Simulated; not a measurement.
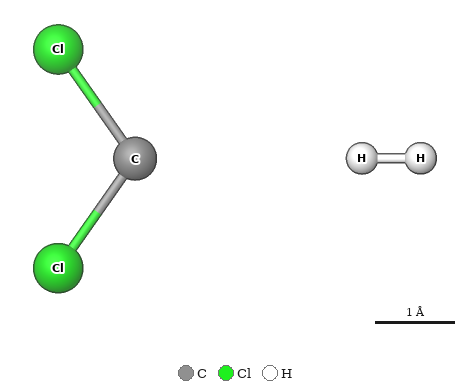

**Figure 1.** The structure as given in the input (ball-and-stick view, seen on its broad side).

# Run report: CH₂Cl₂, nudged elastic band

- system: CH₂Cl₂
- method: RKS PBE0-D4/def2-SVP

Figures and captions count atoms from 1; the log counts them from 0 in places.

What the program printed:
```
Functional definition: PBE0
  name "PBE0"
  cite "Adamo & Barone, J. Chem. Phys. 110, 6158 (1999) doi:10.1063/1.478522"
  cite "Perdew, Burke & Ernzerhof, Phys. Rev. Lett. 77, 3865 (1996) doi:10.1103/PhysRevLett.77.3865"
  parent pbe
  parameter a = 0.25
  parameter kappa = 0.804
  parameter beta = 0.06672455060314922
  exchange = (1 - a)*pbe_x(kappa = kappa, mu = beta*pi^2/3) + a*exact_x
  correlation = pbe_c(beta = beta)
615 factors; integrals over basis functions are off by at most 2.5e-4 eV
mean field evaluation 1: about -26092.1684 eV, gradient 1.1e1 eV
mean field evaluation 2: about -26092.1280 eV, gradient 1.2e1 eV
mean field evaluation 4: about -26092.5387 eV, gradient 3.8e-1 eV
mean field evaluation 8: about -26092.5612 eV, gradient 1.9e-2 eV
mean field evaluation 16: about -26092.5612 eV, gradient 7.1e-6 eV
mean field -26092.56123799 eV, -958.8839393228 hartree, gradient 7.1e-6 eV, S^2 0.000000; 0 other end points of the search recorded, 0 dependent functions left out
the calculation of the forces begins
reference -26092.56125795 eV, -958.8839400564 hartree; 21, 21 occupied and 39, 39 virtual orbitals, 615 factors
615 factors; integrals over basis functions are off by at most 1.3e-3 eV
mean field -26096.51507180 eV, -959.0292400353 hartree, gradient 6.7e-5 eV, S^2 0.000000; 0 other end points of the search recorded, 0 dependent functions left out
[... from here on the field's lines of each further geometry are left out, up to the last ...]
WARN: NEB end point (image 0): max|allowed force component| = 4.287e-1 eV/Å (the criterion of neb.relax_end_points is 1.000e-2). That is over neb.f_tol: it is no minimum, so the barrier can be far off. Relax it first
WARN: NEB end point (image 6): max|allowed force component| = 3.475e-1 eV/Å (the criterion of neb.relax_end_points is 1.000e-2). That is over neb.f_tol: it is no minimum, so the barrier can be far off. Relax it first
NEB iter   1: max|band force component| = 4.013e0 eV/Å  barrier→ = 2.8435 eV  barrier← = 6.8067 eV  Δτ_max = 0.2000 Å  (180 SCF iters)
NEB iter   2: max|band force component| = 3.832e0 eV/Å  barrier→ = 2.6108 eV  barrier← = 6.5739 eV  Δτ_max = 0.1994 Å  (161 SCF iters)
NEB iter   3: max|band force component| = 3.942e0 eV/Å  barrier→ = 1.2270 eV  barrier← = 5.1901 eV  Δτ_max = 0.0986 Å  (167 SCF iters)
NEB iter   4: max|band force component| = 1.534e0 eV/Å  barrier→ = 0.8814 eV  barrier← = 4.8446 eV  Δτ_max = 0.1918 Å  (146 SCF iters)
NEB iter   5: max|band force component| = 1.314e0 eV/Å  barrier→ = 0.5937 eV  barrier← = 4.5568 eV  Δτ_max = 0.1009 Å  (155 SCF iters)
NEB iter   6: max|band force component| = 1.593e0 eV/Å  barrier→ = 0.4505 eV  barrier← = 4.4136 eV  Δτ_max = 0.0501 Å  (146 SCF iters)
NEB iter   7: max|band force component| = 3.589e-1 eV/Å  barrier→ = 0.4522 eV  barrier← = 4.4153 eV  CI = image 4  Δτ_max = 0.0526 Å  (143 SCF iters)
NEB iter   8: max|band force component| = 2.205e-1 eV/Å  barrier→ = 0.4386 eV  barrier← = 4.4017 eV  CI = image 4  Δτ_max = 0.0545 Å  (146 SCF iters)
NEB iter   9: max|band force component| = 9.318e-2 eV/Å  barrier→ = 0.4378 eV  barrier← = 4.4010 eV  CI = image 4  Δτ_max = 0.0954 Å  (137 SCF iters)
NEB iter  10: max|band force component| = 1.809e0 eV/Å  barrier→ = 0.4373 eV  barrier← = 4.4004 eV  CI = image 4  Δτ_max = 0.0489 Å  (134 SCF iters)
NEB iter  11: max|band force component| = 8.951e-1 eV/Å  barrier→ = 0.4370 eV  barrier← = 4.4001 eV  CI = image 4  Δτ_max = 0.0628 Å  (124 SCF iters)
NEB iter  12: max|band force component| = 2.600e-1 eV/Å  barrier→ = 0.4370 eV  barrier← = 4.4001 eV  CI = image 4  Δτ_max = 0.0414 Å  (126 SCF iters)
NEB iter  13: max|band force component| = 7.830e-2 eV/Å  barrier→ = 0.4370 eV  barrier← = 4.4001 eV  CI = image 4  Δτ_max = 0.1010 Å  (113 SCF iters)
NEB iter  14: max|band force component| = 1.457e0 eV/Å  barrier→ = 0.4370 eV  barrier← = 4.4001 eV  CI = image 4  Δτ_max = 0.0508 Å  (121 SCF iters)
NEB iter  15: max|band force component| = 1.891e-1 eV/Å  barrier→ = 0.4370 eV  barrier← = 4.4001 eV  CI = image 4  Δτ_max = 0.0526 Å  (111 SCF iters)
the calculation of the forces begins
reference -26095.19902291 eV, -958.9808761306 hartree; 21, 21 occupied and 39, 39 virtual orbitals, 618 factors
these checks for a lower state are left out or cut short: stability, starts, cluster_reference, orbital_swaps, neighbouring_geometries, increment
617 factors; integrals over basis functions are off by at most 1.1e-3 eV
mean field -26096.34651577 eV, -959.0230457157 hartree, gradient 3.0e-6 eV, S^2 0.000000; 0 other end points of the search recorded, 0 dependent functions left out
the calculation of the forces begins
reference -26096.34653346 eV, -959.0230463655 hartree; 21, 21 occupied and 39, 39 virtual orbitals, 617 factors
NEB iter  16: max|band force component| = 4.880e-2 eV/Å  barrier→ = 0.4370 eV  barrier← = 4.4001 eV  CI = image 4  CI's point: of a kind that is not told: the force calls were inconclusive, a negative curvature could not be distinguished from the path's own, the only one lies far off the path, or fixed occupations may fill a level only in part  Δτ_max = 0.0000 Å  (915 SCF iters)
```

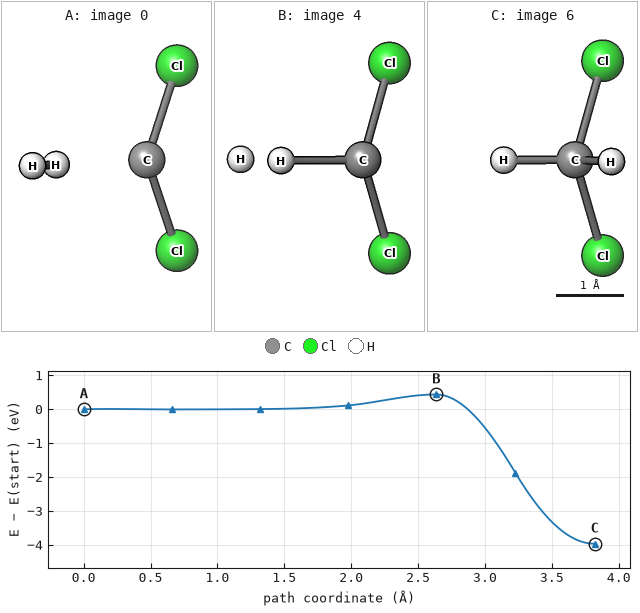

**Figure 2.** Images of the last band (counted from 0; ball-and-stick, seen at a tilt) above the energy along the path; the line is a cubic interpolation that uses the forces. The highest image is number 4, 0.437 eV above the start and 4.400 eV above the end (the climbing image); the end lies 3.963 eV below the start. The path is 3.82 Å long. The band converged in 16 iterations. The end points carry forces over 0.1 eV/Å, so they aren't fully relaxed minima and the barriers are approximate.

```
Total energy: -26092.19178544 eV, -958.8703621923 hartree
Atom 0 at     0.235392    -0.445201     0.246261 Å, force     0.000041    -0.000001     0.000001 eV/Å
Atom 1 at    -0.405625     0.258075     1.693583 Å, force    -0.000004     0.000019     0.000025 eV/Å
Atom 2 at    -0.970931    -1.326300    -0.630488 Å, force    -0.000019    -0.000017    -0.000028 eV/Å
Atom 3 at     0.841621     0.427686    -0.496264 Å, force    -0.000023    -0.000012     0.000010 eV/Å
Atom 4 at     0.299543     1.085840    -0.813090 Å, force     0.000005     0.000010    -0.000007 eV/Å
Dipole moment:    -0.037591     0.134192    -0.082339 e Å
```

The last band as extended XYZ (Å, eV, eV/Å):
```
5
Properties=species:S:1:pos:R:3:forces:R:3 image=0 energy=-26092.62874
C    -0.2154   -0.7108    0.5368    0.0653   0.2020  -0.1536
Cl   -0.1863   -0.6981    2.2428    0.0110   0.0217   0.2497
Cl   -0.7359   -2.2386   -0.0167   -0.0743  -0.2173  -0.1009
H     0.4811    1.5336   -1.1624   -0.1298  -0.4287   0.3237
H     0.6565    2.1140   -1.6005    0.1277   0.4222  -0.3188
5
Properties=species:S:1:pos:R:3:forces:R:3 image=1 energy=-26092.63334
C     0.0636   -0.8063    0.5341   -0.0024   0.0006   0.0002
Cl   -0.4518   -0.4161    2.1242    0.0002  -0.0020   0.0011
Cl   -1.0043   -1.9646   -0.1472    0.0003  -0.0018   0.0014
H     0.7373    1.2754   -1.0487   -0.0004   0.0014  -0.0009
H     0.6552    1.9116   -1.4623    0.0023   0.0019  -0.0018
5
Properties=species:S:1:pos:R:3:forces:R:3 image=2 energy=-26092.62366
C     0.1204   -0.8699    0.5637   -0.0049  -0.0100   0.0080
Cl   -0.5681   -0.0829    1.9259   -0.0067  -0.0109   0.0088
Cl   -1.1208   -1.6317   -0.3463   -0.0066  -0.0107   0.0091
H     0.9398    0.9880   -0.9020    0.0056   0.0148  -0.0114
H     0.6287    1.5965   -1.2413    0.0127   0.0168  -0.0145
5
Properties=species:S:1:pos:R:3:forces:R:3 image=3 energy=-26092.51641
C     0.1651   -0.7063    0.4413   -0.0497  -0.1903   0.1418
Cl   -0.5287    0.1371    1.7705   -0.0362  -0.0319   0.0559
Cl   -1.0828   -1.4155   -0.5070   -0.0442  -0.0545   0.0227
H     0.9074    0.6928   -0.6929    0.0193   0.1507  -0.1075
H     0.5390    1.2921   -1.0119    0.1108   0.1261  -0.1129
5
Properties=species:S:1:pos:R:3:forces:R:3 image=4 energy=-26092.19177
C     0.2354   -0.4452    0.2463    0.0000   0.0000   0.0000
Cl   -0.4056    0.2581    1.6936    0.0000   0.0000   0.0000
Cl   -0.9709   -1.3263   -0.6305    0.0000   0.0000   0.0000
H     0.8416    0.4277   -0.4963    0.0000   0.0000   0.0000
H     0.2995    1.0858   -0.8131    0.0000   0.0000   0.0000
5
Properties=species:S:1:pos:R:3:forces:R:3 image=5 energy=-26094.50147
C     0.1212   -0.1059    0.0427   -1.5257   4.0938  -2.4195
Cl   -0.3312    0.2507    1.6907    0.7062   0.0896  -0.1086
Cl   -0.8998   -1.3428   -0.6468    0.6665  -0.0216  -0.2718
H     1.0419    0.2318   -0.4114    2.6126  -2.5989   1.1362
H     0.0678    0.9663   -0.6752   -2.4596  -1.5629   1.6638
5
Properties=species:S:1:pos:R:3:forces:R:3 image=6 energy=-26096.59187
C     0.0735    0.0942   -0.0821   -0.1843  -0.2363   0.2059
Cl   -0.1310    0.2723    1.6592    0.0015   0.0507   0.1663
Cl   -0.7098   -1.3498   -0.7201   -0.0628  -0.1293  -0.0978
H     1.1364    0.0231   -0.2922    0.3475   0.0176  -0.0965
H    -0.3690    0.9602   -0.5648   -0.1018   0.2973  -0.1779
```

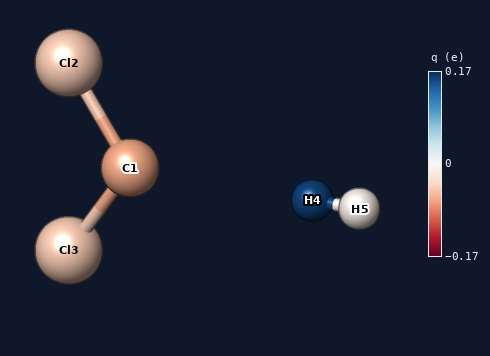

**Figure 3.** Mulliken charges, as the colour of each atom (ball-and-stick view, seen at a tilt; atoms are numbered from 1 in the order of the input). By element: C −0.06, Cl −0.04 and H −0.01 to +0.16 e.

The run was set up as follows.

Input file:
```yaml
crystal:
  periodic: [false, false, false]
  atoms:
    - {symbol: C, position_ang: [-0.215438, -0.710840, 0.536818]}
    - {symbol: Cl, position_ang: [-0.186278, -0.698060, 2.242809]}
    - {symbol: Cl, position_ang: [-0.735886, -2.238624, -0.016741]}
    - {symbol: H, position_ang: [0.481122, 1.533621, -1.162364]}
    - {symbol: H, position_ang: [0.656480, 2.114003, -1.600521]}
basis:
  gaussian: {orbitals: def2-SVP}
hamiltonian: {xc: pbe0, dispersion: d4}
neb:
  images: 5
  climbing: true
  max_iterations: 40
  initial_path: idpp
  final_atoms:
    - {symbol: C, position_ang: [0.056830, 0.103408, -0.084295]}
    - {symbol: Cl, position_ang: [-0.035617, 0.219805, 1.671758]}
    - {symbol: Cl, position_ang: [-0.614314, -1.402160, -0.707713]}
    - {symbol: H, position_ang: [1.102677, 0.151965, -0.371749]}
    - {symbol: H, position_ang: [-0.509575, 0.927083, -0.508001]}
```

Command:
```bash
dft run in.yaml --threads 2 --pin off --events-out ev --progress --plain --max-ram 4352MiB
```

Key numbers:

| quantity | value |
| --- | --- |
| outcome | converged |
| barrier, forward | 0.437 eV |
| barrier, backward | 4.400 eV |
| dipole moment (one image of the band) | 0.78 D |
| hardware | 2 threads of Arm Neoverse N1, 23 GiB of memory available, shared host |
| wall time | 2.2 min (CPU time 4.2 min) |
| peak memory | 0.34 GiB |
